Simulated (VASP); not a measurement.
# CeO2: pressure against volume, fitted and tested on a withheld row

System: CeO2, 1 Ce and 2 O in the cell, space group Fm-3m. From the study “CeO2 with PBE + U: from relaxation to properties”.

Method: PBE, DFT+U (Ce f 5 eV), zero-moment start; plane waves and PAW (Ce, O) (VASP 6.6.1). Settings shared by all rows: PAW datasets (Ce, O), PAW release PBE 64, 6×6×6 k-mesh, ENCUT 520 eV, ISMEAR 0, SIGMA 0.05 eV. Semilocal functionals usually underestimate gaps. No search among competing phases was made, and a listed structure need not be the one stable at ambient conditions. All values are for a static lattice at zero temperature.

Each row is one run; the cell is scaled evenly and the fractional positions agree within 0.0002.

The table, with one value held back:

```tsv
volume (Å³/atom)	pressure (GPa)
13.031	?
13.309	8.36
13.586	4.01
13.863	0.05
14.14	-3.32
14.418	-6.40
14.695	-9.32
```

Fit the rows given and predict the pressure at volume = 13.031 Å³/atom.

**Law.** The bulk modulus is B = −dP/d ln V, and it changes with volume, so the pressure is fitted as a parabola in u = ln(V/13.863). In symbols, P = c0 + c1 u + c2 u², with pressure in GPa.

**Fit.** Least squares on 6 rows gives c0 = 0.13644, c1 = -184.574 and c2 = 400.432.

```tsv
volume (Å³/atom)	u	computed	fit	computed − fit
13.309	-0.040783	8.36	8.330	0.030
13.586	-0.020184	4.01	4.025	-0.015
13.863	0	0.05	0.136	-0.086
14.14	0.019784	-3.32	-3.358	0.038
14.418	0.039254	-6.40	-6.492	0.092
14.695	0.058284	-9.32	-9.261	-0.059
```

At V = 13.863, where u = 0, the slope gives B = −dP/d ln V = 185 GPa. The fit crosses zero pressure at u = 7.4e-4, V = 13.87 Å³/atom.

**Prediction.** At volume = 13.031 Å³/atom, u = -0.061892, so the law predicts 13.094 GPa. The computed value is 13.28 GPa, 0.186 above the prediction (1.4 % of it). The row lies beyond the fitted rows, so this is an extrapolation. The miss is 3.1 times the rms residual of the fit, 0.061.

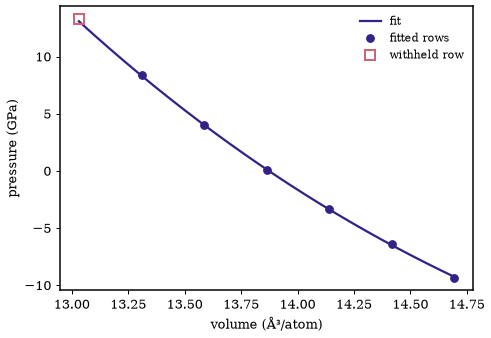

The rows, the fitted law and the withheld row.

Wall times in the study that this comes from, which may hold more runs than are used here (VASP, SCF, PBE+U, spin-polarised, CeO2, 3 atoms, k-mesh 6×6×6, cutoff 520 eV): 7 runs, 10 to 27 s each, on 8 MPI ranks of Intel Xeon 6975P-C (Granite Rapids), shared host.

[Lines on the potential files, build, host, timing and source positions are cut from VASP's logs without a mark.]

[Logs are printed without paths, hosts, clocks, repeated set-up lines and the standing remarks that a program may print on its own settings, such as how far it seeks lower states.]

[Hosts, paths, dates, database ids (printed as entryN), source tags and the programs' standing remarks are cut or masked in the printed files.]

[A measured line is paired with the nearest computed mode of its activity, which favours agreement.]

[In band tables of VASP the shares of atoms and orbitals are scaled to a sum of 1 inside the atoms' spheres.]
